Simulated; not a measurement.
# Sharvin conductance of Pt (Fm-3m), part 2 of 2

Wanted: the ballistic conductance of Pt (Fm-3m) along low-index directions, as a figure of merit for narrow wires.

unnamed code; plane-wave DFT, r2SCAN, PAW files; ballistic transport by layer matching (Landauer), zero bias.

So far, lead conductance per cell (G₀): step 3 (current along the normal of (100)) 2.07.

### 5. Current along the normal of (111)

System of this step: Pt. The structure is cubic, space group Fm-3m (No. 225). The conventional cell has a = 3.922 Å, b = 3.922 Å, c = 3.922 Å, α = 90.00°, β = 90.00°, γ = 90.00°. Pt has 12 Pt at 2.77 Å nearest. built on the (1 1 1) plane.

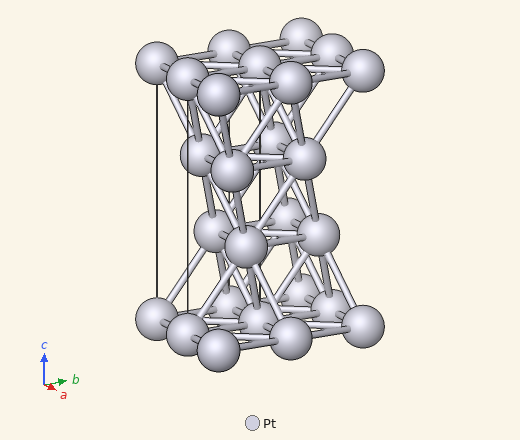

The cell of this step (platinum light grey). 2×2×1 cells are drawn. Some periodic images of atoms are drawn too.

Input file input.yaml:

```yaml
crystal:
  lattice:
    - [2.7731313745, 0.0, 0.0]
    - [-1.3865656872, 2.4016022183, 0.0]
    - [0.0, 0.0, 6.7927568571]
  atoms:
    - { symbol: Pt, position: [0.0, 0.0, 0.0] }
    - { symbol: Pt, position: [0.3333333333, 0.6666666667, 0.3333333333] }
    - { symbol: Pt, position: [0.6666666667, 0.3333333333, 0.6666666667] }
hamiltonian:
  xc: r2scan
scf:
  occupations: { method: methfessel_paxton, width: 0.1 }
kpoints:
  mp_grid: { grid: [16, 16, 6] }
output:
  transmission:
    leads: [[0, 0]]
    kmesh: [34, 34]
    e_range: [-0.27, 0.27]
    de: 0.036
```

Started as:

```console
dft run input.yaml --threads 2 --pin off --max-ram 4096MiB --backend cpu --events-out ev --progress --plain --runs-dir out
```

Numbers of over 12 decimals in the logs are rounded to 6 here.

Log:

```text
[...]
Crystal: 3 atoms, lattice volume = 45.239 Å³
Basis set: ecut = 500 eV, 1165 PW (Γ), exchange–correlation on 96×96×200 points (64 copies of the dense FFT grid, shifted against one another)
Bands: 33, of which v1, the nominal top of the filled ones, is band 27 counted from 1 (26 counted from 0)
Symmetry: 36 space group operations
[...]
k-points: 162 of 1536
[...]
SCF iter   1: F=—  HF=-37610.331251 eV  |F-HF|=—  |Δ(HF+E_count)|=         —  Δρ=1.35e-2  dr2=6.06e-2  dr2_τ=3.53e-2  ethr=1.77e-3  ⟨swp⟩=5.6  Hψ=20102  notcnv=0
[...]
SCF iter   7: F=-37610.347584 eV  HF=-37610.347584 eV  |F-HF|=7.49e-9  |Δ(HF+E_count)|=   9.27e-8  S|Δr|=    0.00e0  Δρ=8.46e-6  dr2=2.52e-8  dr2_τ=9.18e-10  ethr=1.85e-10  ⟨swp⟩=5.0  Hψ=13031  notcnv=0
SCF 1 converged in 7 iterations: F = -37610.347584 eV  dr2 = 2.52e-8
[...]
transmission: 144 of 1368 steps passed
transmission: 276 of 1368 steps passed
[...]
transmission: 1368 of 1368 steps passed
SCF converged after 7 iterations
[...]
Free energy (F): -37610.347584 eV
[...]
Internal energy: -37610.346606 eV  (E = F + TS)
E sigma→0 (E₀):  -37610.347339 eV
Entropy (-TS):   -0.000978 eV (-0.326 meV/atom)
Fermi energy:    23.114109 eV
[...]
--- Band table (eV; the first three rows and the last of 162) ---
  k-point 0: bands = [... 23 lower, 19.8347, 21.3734, 21.3734, 22.2488, 22.2488, 22.2488, 22.2488, 34.0570, ... 2 higher]
  k-point 1: bands = [... 23 lower, 21.0104, 21.3447, 21.3447, 21.7829, 21.7829, 22.7030, 22.7030, 31.9166, ... 2 higher]
  k-point 2: bands = [... 23 lower, 21.2841, 21.2841, 21.4277, 21.4277, 22.2456, 23.0336, 23.0336, 30.1114, ... 2 higher]
  k-point 161: bands = [... 23 lower, 21.0405, 22.9435, 22.9435, 23.1776, 28.3165, 28.3165, 29.3464, 29.8911, ... 2 higher]
--- Transmission ---
  basis      : 73 plane waves across, 12 finite elements along
  points     : 114, standing for a mesh of 34 x 34
[...]
crystal 0  : Pt3, at the sites [0, 0], period 6.7928 Å: whole cells are its period
[...]
filled         : 6.3 meV under the level at which it is neutral
    channels       : 1.722318e0 a spin
[...]
slowest decay  : 0.0960 /Å at (0.3529, 0.2941)
```

Wall time 6.3 min (2 threads of Arm Neoverse N1, shared host); peak memory 0.54 GiB.

This step gave:

| Item | Value |
| --- | --- |
| free energy | -37610.3476 eV |
| energy at zero smearing | -37610.3473 eV |
| Fermi energy | 23.11 eV |
| cell area | 6.660 Å² |
| estimated errors of the lead's conductance | 0, 3.4, 1 % (band edges, k-mesh, distance from neutral) |
| lead conductance per cell | 1.775 G₀ |

Per spin. The open channels, zone mean, lead by energy, zero at the Fermi level:

```csv
energy (eV),"open channels, zone mean, lead"
-0.270,1.93
-0.234,1.93
-0.198,1.98
-0.162,1.94
-0.126,1.98
-0.090,1.95
-0.054,1.93
-0.018,1.84
0.018,1.72
0.054,1.59
0.090,1.52
0.126,1.37
0.162,1.29
0.198,1.19
0.234,1.18
0.270,1.09
```

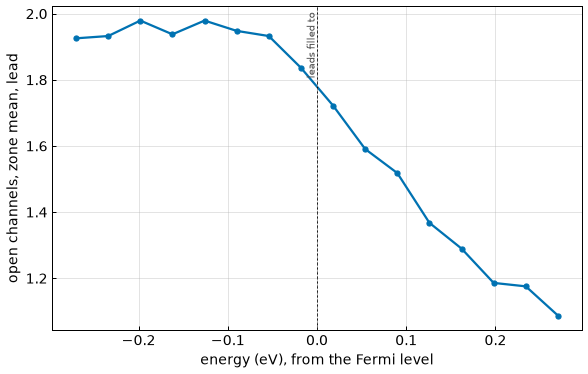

Open channels, zone mean, lead, plotted against energy.

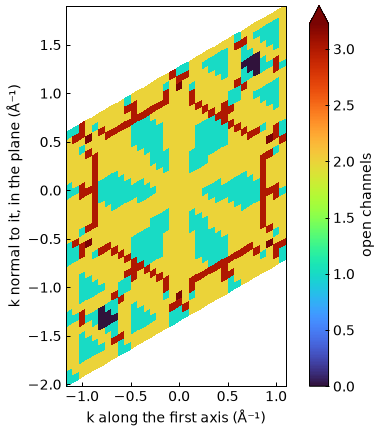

Open channels over k1 and k2. At -0.0180 eV from the Fermi level (the log's summary may quote the solved energy on the other side of it).

K parallel (0, 0); listed up to 1.5 Å⁻¹. Table of Im kz of the slowest decaying states by energy, zero at the Fermi level:

```csv
energy (eV),decay 1 (Å⁻¹),decay 2 (Å⁻¹),decay 3 (Å⁻¹),decay 4 (Å⁻¹)
-0.270,0.703,0.763,-,-
-0.234,0.0311,0.708,0.764,-
-0.198,0.0466,0.713,0.766,-
-0.162,0.0580,0.718,0.767,-
-0.126,0.0674,0.723,0.769,-
-0.090,0.0755,0.728,0.770,-
-0.054,0.0826,0.732,0.772,-
-0.018,0.0891,0.737,0.773,-
0.018,0.0951,0.741,0.775,-
0.054,0.0504,0.101,0.746,0.776
0.090,0.0966,0.106,0.750,0.777
0.126,0.111,0.127,0.754,0.779
0.162,0.115,0.151,0.758,0.780
0.198,0.119,0.171,0.762,0.781
0.234,0.123,0.189,0.766,0.782
0.270,0.127,0.205,0.770,0.784
```

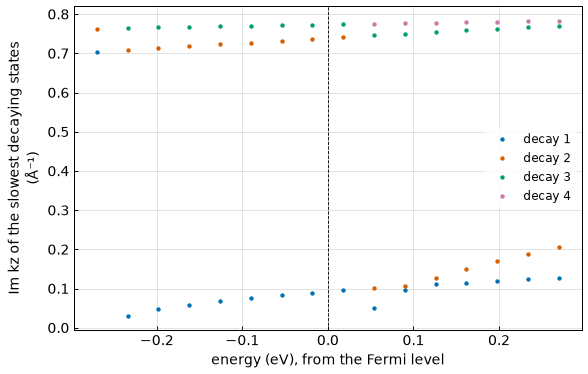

Im kz of the slowest decaying states, plotted against energy.

The ballistic conductance of the lead is 2.1e15 S/m², 0.23 % under the 2.1e15 S/m² of the last finished run, within the error estimates, leads' steps apart, of 2.9 and 3.4 %.

### 6. Current along the normal of (210)

System of this step: Pt. Symmetry: Fm-3m, No. 225, cubic system. The conventional cell has a = 3.922 Å, b = 3.922 Å, c = 3.922 Å, α = 90.00°, β = 90.00°, γ = 90.00°. Nearest to Pt lie 12 Pt at 2.77 Å. built on the (2 1 0) plane.

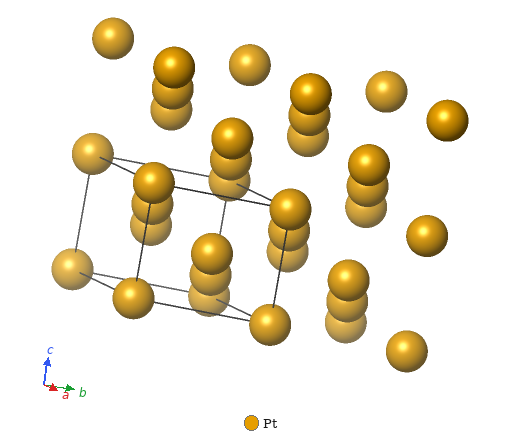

The cell of this step (platinum orange). 1×2×2 cells are drawn. Some periodic images of atoms are drawn too.

Input file input.yaml:

```yaml
crystal:
  lattice:
    - [4.8032044366, 0.0, 0.0]
    - [1.6010681455, 3.58009721, 0.0]
    - [1.6010681455, -0.716019442, 3.5077645577]
  atoms:
    - { symbol: Pt, position: [0.0, 0.0, 0.0] }
    - { symbol: Pt, position: [0.5, 0.75, 0.25] }
    - { symbol: Pt, position: [0.0, 0.5, 0.5] }
    - { symbol: Pt, position: [0.5, 0.25, 0.75] }
hamiltonian:
  xc: r2scan
scf:
  occupations: { method: methfessel_paxton, width: 0.1 }
kpoints:
  mp_grid: { grid: [10, 11, 11] }
output:
  transmission:
    leads: [[0, 0]]
    kmesh: [22, 24]
    e_range: [-0.27, 0.27]
    de: 0.036
```

Log:

```text
Warning: crystal.symmetry: narrowed to the stabiliser of the k-point mesh — unitary ops 64 → 16; excluded 48 operations that carry a point of the 10×11×11 mesh (shift [0, 0, 0]) off the mesh (the run samples exactly the mesh kpoints.mp_grid names, as under crystal.symmetry.detect: false, and its converged state has the mesh's symmetry, not the crystal's; ε∞, the Born charges and the force constants of a linear response (`dielectric:` by the response, `phonons.method: dfpt`) are averaged over those of the crystal's operations that the state keeps within a tolerance, where `mesh_tensors`, `unaveraged_element` or `gamma_mean_max_change_ev_ang2` stands beside them; [rest of the remark cut]
Engine: dft, aarch64-unknown-linux-gnu
Pseudopotentials: kind: paw
Pseudopotential: Pt, paw, valence charge 18, recommended cutoff 500 eV (meta_gga), Pt.paw
Functional definition: r2SCAN
  parameter k0 = 0.174
  parameter k1 = 0.065
  parameter a1 = 4.9479
  exchange = r2scan_x(k0 = k0, k1 = k1, a1 = a1)
  correlation = r2scan_c
Crystal: 4 atoms, lattice volume = 60.319 Å³
Basis set: ecut = 500 eV, 1535 PW (Γ), exchange–correlation on 144×120×120 points (64 copies of the dense FFT grid, shifted against one another)
Bands: 44, of which v1, the nominal top of the filled ones, is band 36 counted from 1 (35 counted from 0)
Symmetry: 16 space group operations
k-points: 336 of 1210
Non-local potential: Pt, projectors of the file, l = 0: 3, l = 1: 2, l = 2: 2, l = 3: 1
PAW form: soft (Blöchl's): semilocal exchange-correlation on the pseudo side does not see the compensation charge
PAW frozen core: Pt, regenerated for the run's functional (the file was generated under x = pbe(κ = 0.804, μ = 0.219515), c = pbe(β = 0.066725))
PAW one-centre angular grid: Pt, 590 points (default); XC on 160 Gauss nodes
Initial density: superposition of atomic densities (neutral atoms: chi_scale 0, normalization atom), corrected by the library's trained network
Initial wavefunctions: pseudopotential atomic-orbital guess
Functional: x = r2scan, c = r2scan; τ floored in thin density (d = 2e-4 eV/Å³)
SCF iter   1: F=—  HF=-50147.115006 eV  |F-HF|=—  |Δ(HF+E_count)|=         —  Δρ=1.37e-2  dr2=8.52e-2  dr2_τ=4.68e-2  ethr=1.77e-3  ⟨swp⟩=5.7  Hψ=52630  notcnv=0  defer=58
preconditioner: auto → Kerker (q_TF=auto, 2.810 Å⁻¹)  [metal: Δε(μ)=0.003 eV  Ē_g=9.746 eV  σ=0.100 eV  W_gap=0.02  n_scr=22 (ndim 8)  ℏωp=30.2 eV  f_vac=0.000  D(μ)=8.95/eV (n_scr^D=130)]
SCF iter   2: F=—  HF=-50147.133292 eV  |F-HF|=—  |Δ(HF+E_count)|=   1.83e-2  S|Δr|=    0.00e0  Δρ=6.58e-3  dr2=1.67e-2  dr2_τ=2.56e-3  ethr=1.18e-4  ⟨swp⟩=2.0  Hψ=23154  notcnv=0  defer=433
SCF iter   3: F=—  HF=-50147.134289 eV  |F-HF|=—  |Δ(HF+E_count)|=   9.97e-4  S|Δr|=    0.00e0  Δρ=1.67e-3  dr2=9.99e-4  dr2_τ=4.88e-5  ethr=2.32e-5  ⟨swp⟩=2.0  Hψ=20107  notcnv=0  defer=433
SCF iter   4: F=—  HF=-50147.134818 eV  |F-HF|=—  |Δ(HF+E_count)|=   5.30e-4  S|Δr|=    0.00e0  Δρ=3.87e-4  dr2=5.88e-5  dr2_τ=4.62e-6  ethr=1.39e-6  ⟨swp⟩=2.0  Hψ=20714  notcnv=0  defer=433
SCF iter   5: F=—  HF=-50147.134885 eV  |F-HF|=—  |Δ(HF+E_count)|=   6.66e-5  S|Δr|=    0.00e0  Δρ=1.19e-4  dr2=7.23e-6  dr2_τ=3.98e-7  ethr=8.16e-8  ⟨swp⟩=2.3  Hψ=24013  notcnv=0  defer=433
SCF iter   6: F=—  HF=-50147.134894 eV  |F-HF|=—  |Δ(HF+E_count)|=   8.41e-6  S|Δr|=    0.00e0  Δρ=2.43e-5  dr2=3.04e-7  dr2_τ=5.83e-8  ethr=1.00e-8  ⟨swp⟩=2.0  Hψ=20909  notcnv=0  defer=433
SCF iter   7: F=-50147.134894 eV  HF=-50147.134894 eV  |F-HF|=6.89e-9  |Δ(HF+E_count)|=   1.11e-7  S|Δr|=    0.00e0  Δρ=8.97e-6  dr2=3.94e-8  dr2_τ=1.30e-9  ethr=1.39e-10  ⟨swp⟩=6.3  Hψ=36071  notcnv=0
SCF 1 converged in 7 iterations: F = -50147.134894 eV  dr2 = 3.94e-8
[...]
transmission: 216 of 2128 steps passed
transmission: 432 of 2128 steps passed
transmission: 640 of 2128 steps passed
WARN: the run was ended behind the SCF: a stop after 712 completed steps of the transmission. The result of record stands; what else was asked for is given out only as far as it was finished by then, or is formed of that. The run will not end as completed
SCF converged after 7 iterations
Stability not checked: this state was not tested for a lower state beside it, because cold or Methfessel-Paxton smearing, or corrected tetrahedra, fill the levels in a way that the test cannot read (fill_not_monotonic; see scf.lower_state_search)
Free energy (F): -50147.134894 eV
Harris-Foulkes:  -50147.134894 eV  (|F-HF|=6.89e-9)
Internal energy: -50147.131096 eV  (E = F + TS)
E sigma→0 (E₀):  -50147.133944 eV
Entropy (-TS):   -0.003798 eV (-0.950 meV/atom)
Fermi energy:    23.115989 eV
--- Per-component energies (eV) ---
  E_band       = -588.264450
  E_kinetic    = 2553.743592
  E_local      = -5862.553635  (includes V_loc(G=0)·N_el)
  E_nonlocal   = 808.081574
  E_hartree    = 2184.438091
  E_xc         = -1001.686837
  E_vxc        = -1351.895374  (∫ρ·V_xc dr)
  E_paw        = -37919.663085  (= ΣΔE_a)
  E_vpaw       = -1190.856411  (= ΣTr[D̂ρ^β])
  E_aug_tail   = 0.000562  (compensation charges beyond the density's cutoff)
  E_vtau       = 86.325331  (kinetic-family band-sum trace: ∫τ·v_τ [+ j·A + Jᵃ·Aᵃ] dr)
  E_ewald      = -10908.565380
  E_core_change = -0.925978  (= ΣΔE_core)
  E_smearing   = -0.003798  (= −TS)
  E_closure    = 0.000000  (closes the sum)
  Σ components = -50147.134894   (vs F -50147.134894, Δ=0.00e0)
--- Band table (eV; the first three rows and the last of 336) ---
  k-point 0: bands = [... 32 lower, 23.0783, 23.6590, 23.6596, 23.6656, 23.6656, 25.1000, 30.6972, 30.6972, ... 4 higher]
  k-point 1: bands = [... 32 lower, 22.8102, 22.9857, 23.5007, 23.5035, 23.6203, 25.7633, 29.5527, 29.9483, ... 4 higher]
  k-point 2: bands = [... 32 lower, 21.5273, 22.6231, 23.0785, 23.0883, 23.5054, 26.6118, 27.8344, 28.9244, ... 4 higher]
  k-point 335: bands = [... 32 lower, 22.3913, 22.3913, 23.1478, 23.1478, 23.3775, 23.3775, 25.1316, 25.1316, ... 4 higher]
Error: SIGTERM received: cancelled by the caller after 712 completed steps of the transmission, in an analysis behind the self-consistent cycle: that cycle's result was reported, and what else the deck asks for behind it is given out only as far as it was finished by then, or is formed of that: a resume of the run directory makes the rest
```

Elapsed: 72 min, on 2 threads; peak memory 0.97 GiB.

The run was cut off at the time limit after its SCF cycle had converged; no result of it is taken.

The program's message: “Error: SIGTERM received: cancelled by the caller after 712 completed steps of the transmission, in an analysis behind the self-consistent cycle: that cycle's result was reported, and what else the dec …”

### 7. Figures of merit

This step: plane-wave DFT, r2SCAN, PAW files; ballistic transport by layer matching (Landauer), zero bias; Drude sums at 300 K from the states by energy.

This step gave:

```
neutral level                                   : -0.01583 eV from the run's Fermi level
DOS at the Fermi level                          : 1.912 states/eV a cell
DOS at the Fermi level per atom                 : 1.912 states/eV an atom
plasma energies                                 : 9.006, 9.006, 9.006 eV
r.m.s. Fermi speed                              : 494783 m/s
resistivity × relaxation time, principal values : 6.03e-22, 6.03e-22, 6.03e-22 Ω m s
resistivity × relaxation time                   : 6.03e-22 Ω m s
```

Conductivity over relaxation time, 300 K, Cartesian axes of the cell (S/(m s)):

```
1657420000000000131072                      0                      0
                     0 1657420000000000131072                      0
                     0                      0 1657420000000000131072
```

Table of density of states, thermal kernel of 300 K by energy, zero at the neutral level; read off at these points:

```csv
energy (eV),"density of states, thermal kernel of 300 K (states/eV a cell)"
-1.40,1.09
-1.20,1.05
-1.00,1.05
-0.80,1.07
-0.60,1.15
-0.40,1.31
-0.20,1.81
-0.10,1.95
0.00,1.91
0.20,1.19
0.40,0.800
0.60,0.294
0.80,0.256
1.00,0.256
1.20,0.257
1.40,0.257
```

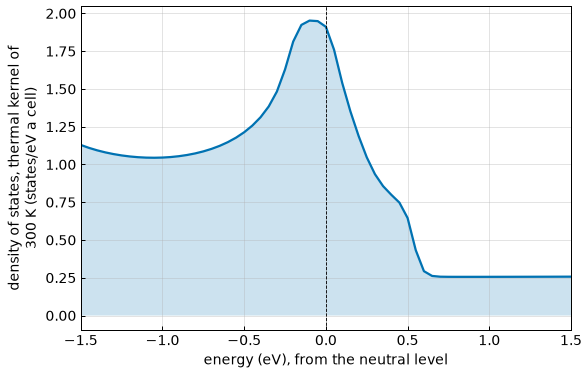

Density of states, thermal kernel of 300 K, plotted against energy.

Squared plasma energy, xx = yy = zz against chemical potential, zero at the neutral level:

```csv
chemical potential (eV),"squared plasma energy, xx = yy = zz (eV²)"
-1.50,97.5
-1.25,97.1
-1.00,97.5
-0.75,98.5
-0.50,99.2
-0.25,96.6
0.00,81.1
0.25,68.3
0.50,64.7
0.75,68.9
1.00,74.6
1.25,79.8
1.50,84.5
```

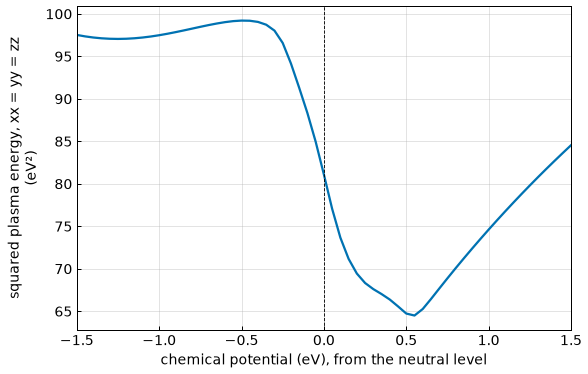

Squared plasma energy, xx = yy = zz against chemical potential.

The last column is rho x lambda for a spherical Fermi surface alone. Sharvin, by row:

```csv
run,G per area (S/m²),0.75 / (G per area) (Ω m²)
hkl100,2.09e15,3.60e-16
hkl110,2.07e15,3.62e-16
hkl111,2.07e15,3.63e-16
```

### 8. Outcome

```
Sharvin conductance along the normal of (100) : 2.1e15 S/m²
Sharvin conductance along the normal of (110) : 2.1e15 S/m²
Sharvin conductance along the normal of (111) : 2.1e15 S/m²
DOS at the Fermi level per atom               : 1.91 states/eV an atom
r.m.s. Fermi speed                            : 4.9e5 m/s
resistivity × relaxation time                 : 6.0e-22 Ω m s
```

In words: Pt (Fm-3m) conducts ballistically at 2.1 to 2.1×10¹⁵ S/m², above copper's free-electron value, G0 k_F²/4π = 1.14×10¹⁵ S/m² for k_F = 1.36 Å⁻¹. The mean over these directions is 2.1×10¹⁵ S/m²; for a spherical Fermi surface 3/(4 G/A) would give ρλ = 3.6×10⁻¹⁶ Ω m², and narrow wires want a small ρλ. The best direction conducts 0.97 % more than the worst; with an error estimate of up to 3.4 % on each value, that isn't resolved. This Fermi surface has several sheets, so the spherical formula is a guide alone. Not obtained: the (210) direction, whose run ended before the conductance. With the measured resistivity, 10.8 µΩ cm at 300 K (CRC Handbook of Chemistry and Physics, 84th ed., 2003, Electrical Resistivity of Pure Metals), ρτ gives a relaxation time of 5.6 fs and a mean free path near 2.8 nm. A ballistic conductance counts channels; it says nothing of how often electrons scatter. Spin-orbit coupling is left out, which matters for Pt.

[Logs are printed without paths, hosts, clocks, repeated set-up lines and the standing remarks that a program may print on its own settings, such as how far it seeks lower states.]

[Hosts, paths, dates, database ids (printed as entryN), source tags and the programs' standing remarks are cut or masked in the printed files.]
